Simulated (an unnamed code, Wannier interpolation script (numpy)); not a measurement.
**AlPt: Hall response under strain**

How sensitive is the Hall response of AlPt to the lattice?

Method: PBEsol, plane waves, spinors with spin–orbit coupling; Wannier interpolation on the unnamed code's states.

**1. The starting structure**

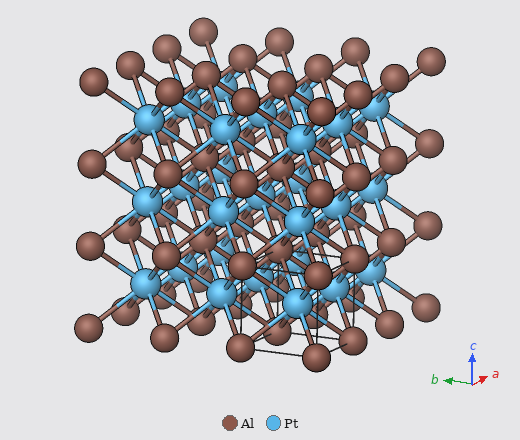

Start, viewed from a free direction; aluminium brown, platinum blue. 3×3×3 cells are drawn. Some periodic images of atoms are drawn too.

The cell is taken from the Materials Project. The cell comes from a database of computed structures and need not be a phase that has been made.

**2. SCF on spinors, the unnamed code**

Without spin–orbit coupling the spin Hall conductivity of a non-magnetic crystal vanishes, so the run uses two-component states. It also sets the energy scale for the windows of the Wannier step. A path through the zone is solved too, as a test for the model.

Contents of input.yaml:

```yaml
crystal:
  lattice:
    - [3.091546, 0.0, 0.0]
    - [0.0, 3.091546, 0.0]
    - [0.0, 0.0, 3.091546]
  atoms:
    - { symbol: Al, position: [0.0, 0.0, 0.0] }
    - { symbol: Pt, position: [0.5, 0.5, 0.5] }
kpoints:
  mp_grid: { grid: [7, 7, 7] }
  band_path:
    path:
      - [0.0, 0.0, 0.0]
      - [0.0, 0.5, 0.0]
      - [0.5, 0.5, 0.0]
      - [0.0, 0.0, 0.0]
      - [0.5, 0.5, 0.5]
      - [0.0, 0.5, 0.0]
    npoints: 15
scf:
  occupations: { method: fermi_dirac, width: 0.05 }
  n_extra_bands: 15
  max_iter: 120
hamiltonian:
  xc: pbesol
magnetization:
  noncollinear: true
  spin_orbit: true
output:
  write_bands: true
  eigenvalues: true
checkpoint:
  write: ck
```

The run is started by

```
$ dft run input.yaml --threads 4 --pin off --max-ram 9216MiB --backend cpu --events-out ev --progress --plain --runs-dir out
```

Numbers of over 12 decimals in the logs are rounded to 6 here.

The program printed:

```text
scf.n_extra_bands = 15 over 21 filled bands (N_el = 21.0): the run solves 36 bands
Engine: dft, x86_64-unknown-linux-gnu
Pseudopotentials: kind: paw_fr
Pseudopotential: Al, paw_fr, valence charge 3, recommended cutoff 420 eV (normal), Al.paw#standard-fr
Pseudopotential: Pt, paw_fr, valence charge 18, recommended cutoff 420 eV (normal), Pt.paw#standard-fr
Functional definition: PBEsol
[...]
k-point 0: bands = [... 17 lower, 13.9696, 14.7455, 14.7455, 19.9879, 19.9879, 20.9101, 20.9101, 20.9101, ... 11 higher]
  k-point 1: bands = [... 17 lower, 13.8528, 14.5590, 14.5590, 18.8386, 18.8386, 20.9676, 20.9676, 21.5678, ... 11 higher]
  k-point 2: bands = [... 17 lower, 13.4169, 14.4653, 14.4653, 16.7653, 16.7653, 22.4605, 22.4605, 23.1358, ... 11 higher]
  k-point 19: bands = [... 17 lower, 15.0678, 16.5403, 16.5403, 17.9070, 17.9070, 18.5675, 18.5675, 19.2143, ... 11 higher]
[key lines of the parts left out:]
SCF converged after 8 iterations
Magnetization: |M| = 0.0000 μB,  M = (+0.0000, +0.0000, +0.0000) μB
Free energy (F): -12944.127169 eV
Fermi energy:    16.987898 eV
```

The job ended after 3 s (4 threads of AMD EPYC 9R14 (Zen 4), shared host; peak memory 0.46 GiB; 7.7 s of CPU time).

Read from the output:

```yaml
fermi_energy: 16.99 eV
```

The run, held to time reversal, converged; its Fermi energy lies at 16.99 eV on this program's zero.

**3. Wannier functions**

The dense sums are done on a tight-binding model made from this coarse mesh. The frozen window covers the Fermi energy, where the model has to be best; the outer window reaches high to give the trial orbitals states to project on.

Trial orbitals: Al 3s, Al 3p, Pt 6s, Pt 6p and Pt 5d (26 spinor functions). The windows are counted from the Fermi energy of the run before: outer to 41.3 eV above it, frozen to 3.0 eV.

input.yaml, the sections that differ from step 2:

```yaml
kpoints:
  mp_grid: { grid: [7, 7, 7] }
checkpoint:
  read: ck
output:
  wannier:
    kmesh: [5, 5, 5]
    projections:
      - { species: Al, l: s, shell: 3 }
      - { species: Al, l: p, shell: 3 }
      - { species: Pt, l: s, shell: 6 }
      - { species: Pt, l: p, shell: 6 }
      - { species: Pt, l: d, shell: 5 }
    seedname: w
    disentanglement: { window: [5.1, 58.31], frozen_window: [5.1, 19.99] }
# crystal, scf, hamiltonian, magnetization: as in step 2
```

The program printed:

```text
Pt: the file doesn't list 6p, so it is added from the neutral free atom; the dataset's partial waves leave at most 1.5e-2 of an orbital's norm unspanned inside its sphere
[...]
Crystal: 2 atoms, lattice volume = 29.548 Å³
Basis set: ecut = 420 eV, 587 PW (Γ)
Bands: 36, of which v1, the nominal top of the filled ones, is band 21 counted from 1 (20 counted from 0)
[...]
k-point 0: bands = [... 17 lower, 13.9696, 14.7455, 14.7455, 19.9879, 19.9879, 20.9101, 20.9101, 20.9101, ... 11 higher]
  k-point 1: bands = [... 17 lower, 13.8528, 14.5590, 14.5590, 18.8386, 18.8386, 20.9676, 20.9676, 21.5678, ... 11 higher]
  k-point 2: bands = [... 17 lower, 13.4169, 14.4653, 14.4653, 16.7653, 16.7653, 22.4605, 22.4605, 23.1358, ... 11 higher]
  k-point 19: bands = [... 17 lower, 15.0678, 16.5403, 16.5403, 17.9070, 17.9070, 18.5675, 18.5675, 19.2143, ... 11 higher]
[key lines of the parts left out:]
SCF converged after 3 iterations
Magnetization: |M| = 0.0000 μB,  M = (+0.0000, +0.0000, +0.0000) μB
Free energy (F): -12944.127169 eV
Fermi energy:    16.987901 eV
```

It took 6.2 s on 4 threads; peak memory 0.7 GiB; 16 s of CPU time.

The run warns that some states missed the solver's threshold; the test on the path below shows whether that reached the model.

The run wrote the overlaps, projections and energies for the next step.

**4. Sums over the zone**

The spin Berry curvature peaks sharply where spin–orbit coupling splits states near the Fermi energy, so the sum is repeated on finer meshes, and a temperature smooths the occupation step.

A script picks the subspace from the projections, lowers the spread by a short descent, and takes spin and orbital operators from the orthonormalised projections. Pairs of states closer than 0.02 eV are damped in the spin and orbital sums (the key broadening serves the optics alone). Meshes are rounded to multiples of the Wannier mesh, and the results are averaged over the point group, which imposes its zeros and equalities. The tops of the windows are set anew from the energies on the Wannier mesh. 

Contents of berry.in:

```
seed = w
model = projections
fermi_energy = 16.98790
temperature = 300
threads = 4
electrons = 13
meshes = 30 30 30  70 70 70  100 100 100
reduce_mesh = true
outer_window = 5.1 57.51
frozen_window = 5.1 19.99
subspace_iterations = 15
spread_steps = 150
start = atomic
broadening = 0.2
bands_file = bands.tsv
path = 0 0 0  0 0.5 0  0.5 0.5 0  0 0 0  0.5 0.5 0.5  0 0.5 0
check_window = 1.5
```

The run is started by

```
$ python berry.py berry.in
```

The program printed:

```text
Wannier interpolation of Berry-phase quantities

 bands 76, functions 26, k-points 125 (5 5 5), neighbours 6
 states in the outer window: 56 to 66; frozen: 14 to 18
 subspace: Omega_I = 21.4956 A^2 after 15 iterations; least singular value of the projections 9.32e-02; spread descent 49 steps; share on the trial orbitals 0.9858
 total spread 35.8207 A^2
   n      centre (A)                     spread (A^2)
   1    0.0000    0.0000    0.0000     1.3848
   2    0.0000    0.0000    0.0000     1.3848
   3    0.0000    0.0000    0.0000     1.4269
   4    0.0000    0.0000    0.0000     1.4269
   5    0.0000    0.0000    0.0000     1.4270
   6    0.0000    0.0000    0.0000     1.4270
[...]
sums are averaged over 96 operations of the point group (48 with time reversal)
 Fermi level of the model for 13 electrons at 300 K: 16.7660 eV (-222 meV from the typed one)

 bands on the path within 1.5 eV of the Fermi level: miss against the run's own, r.m.s. 58.3 meV, largest 191 meV (302 levels)
 model ready after 8 s

 anomalous Hall conductivity at the Fermi level (S/cm)
   mesh            T = 0: yz          zx          xy    |  T: yz          zx          xy       seconds   points summed
   30   30   30          0.0         0.0         0.0  |         0.0         0.0         0.0       6.4     27000
   70   70   70          0.0         0.0         0.0  |         0.0         0.0         0.0       3.7     15000
  100  100  100          0.0         0.0         0.0  |         0.0         0.0         0.0       8.2     35750
 mesh 30 30 30: spin Hall z:xy x:yz y:zx     437.3     437.3     437.3; orbital    -303.7    -303.7    -303.7; Nernst   0.000   0.000   0.000
 mesh 70 70 70: spin Hall z:xy x:yz y:zx     428.7     428.7     428.7; orbital    -288.8    -288.8    -288.8; Nernst   0.000   0.000   0.000
 mesh 100 100 100: spin Hall z:xy x:yz y:zx     427.7     427.7     427.7; orbital    -287.4    -287.4    -287.4; Nernst   0.000   0.000   0.000
 largest part removed by the averaging on the shifted mesh 30 30 30 (noise of model and mesh): ahc 0, shc 12, ohc 48

 at the Fermi level, T = 300 K: states below 13.000, density of states 0.759 /eV a cell
[...]
plasma energies xx yy zz (eV):    7.250    7.250    7.250
[...]
spin Hall conductivity ((hbar/e) S/cm); rows current, columns field
   x         0.0        0.0        0.0
             0.0        0.0      427.7
             0.0     -427.7        0.0
   y         0.0        0.0     -427.7
             0.0        0.0        0.0
           427.7        0.0        0.0
   z         0.0      427.7        0.0
          -427.7        0.0        0.0
             0.0        0.0        0.0
 orbital (atom-centred) Hall conductivity ((hbar/e) S/cm); rows current, columns field
   x         0.0        0.0        0.0
             0.0        0.0     -287.4
             0.0      287.4        0.0
   y         0.0        0.0      287.4
             0.0        0.0        0.0
          -287.4        0.0        0.0
   z         0.0     -287.4        0.0
           287.4        0.0        0.0
             0.0        0.0        0.0
[...]
done after 26 s
```

The job ended after 27 s (4 threads; peak memory 0.38 GiB).

The model misses the run's bands near the Fermi energy by more than 50 meV r.m.s. or 400 meV, so its sums are not taken as properties.

Read from the output:

```
least singular value of the projections            : 0.09319
miss along the path near the Fermi energy, r.m.s.  : 0.05827 eV
miss along the path near the Fermi energy, largest : 0.1913 eV
```

**5. The state with spin–orbit coupling, the unnamed code**

The cell is changed (volume strain +0.030, counted from the unstrained cell), and the chain is run anew.

The cell differs from the one that the last finished run ended in (a 3.092 → 3.122 Å, b 3.092 → 3.122 Å, c 3.092 → 3.122 Å).

input.yaml, the sections that differ from step 3:

```yaml
crystal:
  lattice:
    - [3.12215736, 0.0, 0.0]
    - [0.0, 3.12215736, 0.0]
    - [0.0, 0.0, 3.12215736]
  atoms:
    - { symbol: Al, position: [0.0, 0.0, 0.0] }
    - { symbol: Pt, position: [0.5, 0.5, 0.5] }
kpoints:
  mp_grid: { grid: [7, 7, 7] }
  band_path:
    path:
      - [0.0, 0.0, 0.0]
      - [0.0, 0.5, 0.0]
      - [0.5, 0.5, 0.0]
      - [0.0, 0.0, 0.0]
      - [0.5, 0.5, 0.5]
      - [0.0, 0.5, 0.0]
    npoints: 15
output:
  write_bands: true
  eigenvalues: true
checkpoint:
  write: ck
# scf, hamiltonian, magnetization: as in step 3
```

The run is started by

```
$ dft run input.yaml --threads 4 --pin off --max-ram 9216MiB --backend cpu --events-out ev --progress --plain --runs-dir out
```

The program printed:

```text
[...]
Crystal: 2 atoms, lattice volume = 30.434 Å³
Basis set: ecut = 420 eV, 619 PW (Γ)
Bands: 36, of which v1, the nominal top of the filled ones, is band 21 counted from 1 (20 counted from 0)
Symmetry: 48 space group operations + 48 with time reversal
[...]
k-points: 20 of 343
Projection manifold: j_resolved (fully-relativistic pseudo-atomic orbitals)
[...]
k-point 0: bands = [... 17 lower, 13.4272, 14.1931, 14.1931, 19.3348, 19.3348, 20.2265, 20.2265, 20.2265, ... 11 higher]
  k-point 1: bands = [... 17 lower, 13.3186, 14.0131, 14.0131, 18.1721, 18.1721, 20.2831, 20.2831, 20.8656, ... 11 higher]
  k-point 2: bands = [... 17 lower, 12.9114, 13.9156, 13.9156, 16.1204, 16.1204, 21.7462, 21.7462, 22.4007, ... 11 higher]
  k-point 19: bands = [... 17 lower, 14.4866, 15.9569, 15.9569, 17.1687, 17.1687, 17.9487, 17.9487, 18.5780, ... 11 higher]
[key lines of the parts left out:]
SCF converged after 7 iterations
Magnetization: |M| = 0.0000 μB,  M = (+0.0000, +0.0000, +0.0000) μB
Free energy (F): -12944.079124 eV
Fermi energy:    16.337873 eV
```

It took 2 s on 4 threads; peak memory 0.46 GiB; 6.7 s of CPU time.

This step gave:

```yaml
fermi_energy: 16.34 eV
```

The run, held to time reversal, converged; its Fermi energy lies at 16.34 eV on this program's zero.

**6. Overlaps and projections**

The Wannier step is made anew for this run.

Trial orbitals: Al 3s, Al 3p, Pt 6s, Pt 6p and Pt 5d (26 spinor functions). The windows are counted from the Fermi energy of the run before: outer to 40.5 eV above it, frozen to 3.0 eV.

input.yaml, the sections that differ from step 5:

```yaml
kpoints:
  mp_grid: { grid: [7, 7, 7] }
checkpoint:
  read: ck
output:
  wannier:
    kmesh: [5, 5, 5]
    projections:
      - { species: Al, l: s, shell: 3 }
      - { species: Al, l: p, shell: 3 }
      - { species: Pt, l: s, shell: 6 }
      - { species: Pt, l: p, shell: 6 }
      - { species: Pt, l: d, shell: 5 }
    seedname: w
    disentanglement: { window: [4.74, 56.85], frozen_window: [4.74, 19.34] }
# crystal, scf, hamiltonian, magnetization: as in step 5
```

The program printed:

```text
[...]
Crystal: 2 atoms, lattice volume = 30.434 Å³
Basis set: ecut = 420 eV, 619 PW (Γ)
Bands: 36, of which v1, the nominal top of the filled ones, is band 21 counted from 1 (20 counted from 0)
Symmetry: 48 space group operations + 48 with time reversal
[...]
k-points: 20 of 343
Projection manifold: j_resolved (fully-relativistic pseudo-atomic orbitals)
[...]
k-point 0: bands = [... 17 lower, 13.4273, 14.1932, 14.1932, 19.3348, 19.3348, 20.2264, 20.2264, 20.2264, ... 11 higher]
  k-point 1: bands = [... 17 lower, 13.3187, 14.0131, 14.0131, 18.1721, 18.1721, 20.2831, 20.2831, 20.8656, ... 11 higher]
  k-point 2: bands = [... 17 lower, 12.9114, 13.9157, 13.9157, 16.1204, 16.1204, 21.7462, 21.7462, 22.4007, ... 11 higher]
  k-point 19: bands = [... 17 lower, 14.4866, 15.9569, 15.9569, 17.1686, 17.1686, 17.9488, 17.9488, 18.5780, ... 11 higher]
[key lines of the parts left out:]
SCF converged after 3 iterations
Magnetization: |M| = 0.0000 μB,  M = (+0.0000, +0.0000, +0.0000) μB
Free energy (F): -12944.079124 eV
Fermi energy:    16.337903 eV
```

Wall time 6.3 s (4 threads); peak memory 0.71 GiB.

The run warns that some states missed the solver's threshold; the test on the path below shows whether that reached the model.

The run wrote the overlaps, projections and energies for the next step.

**7. Berry-phase sums**

The script again builds its own model from the overlaps and sums it.

Contents of berry.in:

```
seed = w
model = projections
fermi_energy = 16.33787
temperature = 300
threads = 4
electrons = 13
meshes = 30 30 30  65 65 65  100 100 100
reduce_mesh = true
outer_window = 4.74 56.03
frozen_window = 4.74 19.34
subspace_iterations = 15
spread_steps = 150
start = atomic
l_leaves_out = 4  # p shells of the metals
broadening = 0.1
bands_file = bands.tsv
path = 0 0 0  0 0.5 0  0.5 0.5 0  0 0 0  0.5 0.5 0.5  0 0.5 0
check_window = 1.5
```

The run is started by

```
$ python berry.py berry.in
```

The program printed:

```text
Wannier interpolation of Berry-phase quantities

 bands 76, functions 26, k-points 125 (5 5 5), neighbours 6
 states in the outer window: 56 to 66; frozen: 14 to 18
 subspace: Omega_I = 21.6727 A^2 after 15 iterations; least singular value of the projections 9.88e-02; spread descent 49 steps; share on the trial orbitals 0.9860
 total spread 36.1493 A^2
   n      centre (A)                     spread (A^2)
   1    0.0000    0.0000    0.0000     1.3972
   2    0.0000    0.0000    0.0000     1.3972
   3    0.0000    0.0000    0.0000     1.4411
   4    0.0000    0.0000    0.0000     1.4411
   5    0.0000    0.0000    0.0000     1.4411
   6    0.0000    0.0000    0.0000     1.4411
[...]
sums are averaged over 96 operations of the point group (48 with time reversal)
 Fermi level of the model for 13 electrons at 300 K: 16.1307 eV (-207 meV from the typed one)

 bands on the path within 1.5 eV of the Fermi level: miss against the run's own, r.m.s. 54.8 meV, largest 180 meV (310 levels)
 model ready after 7 s

 anomalous Hall conductivity at the Fermi level (S/cm)
   mesh            T = 0: yz          zx          xy    |  T: yz          zx          xy       seconds   points summed
   30   30   30          0.0         0.0         0.0  |         0.0         0.0         0.0       6.2     27000
   65   65   65          0.0         0.0         0.0  |         0.0         0.0         0.0       2.5     10500
  100  100  100          0.0         0.0         0.0  |         0.0         0.0         0.0       8.2     35750
 mesh 30 30 30: spin Hall z:xy x:yz y:zx     466.5     466.5     466.5; orbital     162.0     162.0     162.0; Nernst   0.000   0.000   0.000
 mesh 65 65 65: spin Hall z:xy x:yz y:zx     455.5     455.5     455.5; orbital     175.3     175.3     175.3; Nernst   0.000   0.000   0.000
 mesh 100 100 100: spin Hall z:xy x:yz y:zx     456.0     456.0     456.0; orbital     174.7     174.7     174.7; Nernst   0.000   0.000   0.000
 largest part removed by the averaging on the shifted mesh 30 30 30 (noise of model and mesh): ahc 0, shc 13, ohc 37

 at the Fermi level, T = 300 K: states below 13.000, density of states 0.771 /eV a cell
[...]
plasma energies xx yy zz (eV):    7.151    7.151    7.151
[...]
spin Hall conductivity ((hbar/e) S/cm); rows current, columns field
   x         0.0        0.0        0.0
             0.0        0.0      456.0
             0.0     -456.0        0.0
   y         0.0        0.0     -456.0
             0.0        0.0        0.0
           456.0        0.0        0.0
   z         0.0      456.0        0.0
          -456.0        0.0        0.0
             0.0        0.0        0.0
 orbital (atom-centred) Hall conductivity ((hbar/e) S/cm); rows current, columns field
   x         0.0        0.0        0.0
             0.0        0.0      174.7
             0.0     -174.7        0.0
   y         0.0        0.0     -174.7
             0.0        0.0        0.0
           174.7        0.0        0.0
   z         0.0      174.7        0.0
          -174.7        0.0        0.0
             0.0        0.0        0.0
[...]
done after 24 s
```

It took 24 s on 4 threads; peak memory 0.38 GiB.

The model misses the run's bands near the Fermi energy by more than 50 meV r.m.s. or 400 meV, so its sums are not taken as properties.

This step gave:

- least singular value of the projections: 0.09881
- miss along the path near the Fermi energy, r.m.s.: 0.05476 eV
- miss along the path near the Fermi energy, largest: 0.1798 eV

**8. Self-consistent run, the unnamed code**

The cell is changed (axial strain -0.040, counted from the unstrained cell), and the chain is run anew.

The cell differs from the one that the last finished run ended in (a 3.122 → 3.155 Å, b 3.122 → 3.155 Å, c 3.122 → 2.968 Å).

input.yaml, the sections that differ from step 6:

```yaml
crystal:
  lattice:
    - [3.15529592, 0.0, 0.0]
    - [0.0, 3.15529592, 0.0]
    - [0.0, 0.0, 2.96788416]
  atoms:
    - { symbol: Al, position: [0.0, 0.0, 0.0] }
    - { symbol: Pt, position: [0.5, 0.5, 0.5] }
kpoints:
  mp_grid: { grid: [7, 7, 7] }
  band_path:
    path:
      - [0.0, 0.0, 0.0]
      - [0.0, 0.5, 0.0]
      - [0.5, 0.5, 0.0]
      - [0.0, 0.0, 0.0]
      - [0.0, 0.0, 0.5]
      - [0.0, 0.5, 0.5]
    npoints: 15
output:
  write_bands: true
  eigenvalues: true
checkpoint:
  write: ck
# scf, hamiltonian, magnetization: as in step 6
```

The run is started by

```
$ dft run input.yaml --threads 4 --pin off --max-ram 9216MiB --backend cpu --events-out ev --progress --plain --runs-dir out
```

The program printed:

```text
[...]
Crystal: 2 atoms, lattice volume = 29.548 Å³
Basis set: ecut = 420 eV, 577 PW (Γ)
Bands: 36, of which v1, the nominal top of the filled ones, is band 21 counted from 1 (20 counted from 0)
Symmetry: 16 space group operations + 16 with time reversal
[...]
k-points: 40 of 343
Projection manifold: j_resolved (fully-relativistic pseudo-atomic orbitals)
[...]
k-point 0: bands = [... 17 lower, 14.0870, 14.7840, 14.7840, 19.6168, 19.6168, 20.3275, 20.3275, 21.9438, ... 11 higher]
  k-point 1: bands = [... 17 lower, 13.7654, 14.4563, 14.4563, 19.6899, 19.6899, 20.5129, 20.5129, 21.0597, ... 11 higher]
  k-point 2: bands = [... 17 lower, 13.2922, 14.2854, 14.2854, 17.3926, 17.3926, 22.0419, 22.0419, 22.7149, ... 11 higher]
  k-point 39: bands = [... 17 lower, 15.0749, 16.5630, 16.5630, 17.9308, 17.9308, 18.5647, 18.5647, 19.2104, ... 11 higher]
[key lines of the parts left out:]
SCF converged after 7 iterations
Magnetization: |M| = 0.0000 μB,  M = (+0.0000, +0.0000, +0.0000) μB
Free energy (F): -12944.110577 eV
Fermi energy:    16.853284 eV
```

It took 2.4 s on 4 threads; peak memory 0.51 GiB.

Numbers from this step:

```yaml
fermi_energy: 16.85 eV
```

The run, held to time reversal, converged; its Fermi energy lies at 16.85 eV on this program's zero.

(Part 1 of 2 ends here.)

[Logs and program files are shortened in this print: banners, set-up blocks, solver, clock and traceback lines can be left out without a mark of their own.]

[Logs are printed without paths, hosts, clocks, repeated set-up lines and the standing remarks that a program may print on its own settings, such as how far it seeks lower states.]

[Hosts, paths, dates, database ids (printed as entryN), source tags and the programs' standing remarks are cut or masked in the printed files.]

[Where a cell is said to come from a database of computed structures, the database is the Materials Project.]

[Lattice constants of own cells that a recipe calls measured were typed without a cited source.]
